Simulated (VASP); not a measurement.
# ZrO₂: crystal structure

ZrO₂ (space group P4₂/nmc, No. 137), with a = 3.561 Å and c = 5.112 Å. This is the relaxed structure, by LDA in VASP.

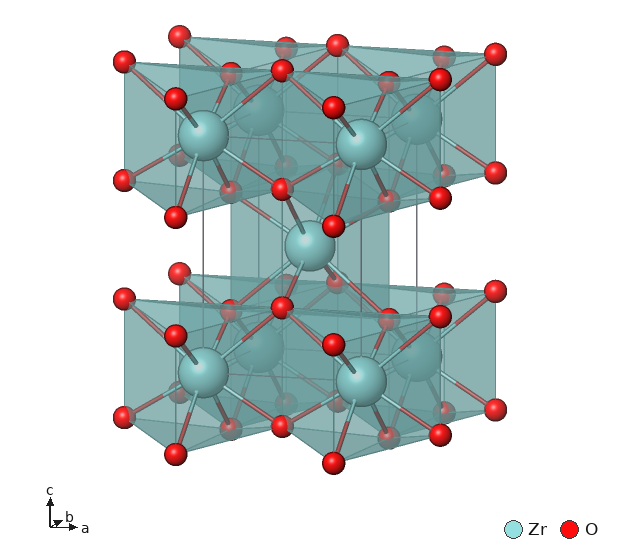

The Zr atoms sit inside the shaded polyhedra. Thin lines mark the conventional cell. Atoms beyond the cell are drawn where they complete the neighbours of those inside.

Each Zr has eight O neighbours, four at 2.07 Å and four at 2.32 Å, at the corners of a distorted cube. The ZrO₈ cubes share edges with one another. Each O is bound to four Zr. The bonds link all atoms into one three-dimensional net.

The conventional cell holds 2 formula units in 64.8 Å³, which makes a density of 6.31 g/cm³. Pure ZrO₂ takes this form only at high temperature.

Measured cost: 57 s on 4 MPI ranks of AMD EPYC 9R45 (Zen 5), shared host (VASP, cell relaxation, LDA, ZrO2, 6 atoms, k-mesh 6×6×4, cutoff 520 eV).
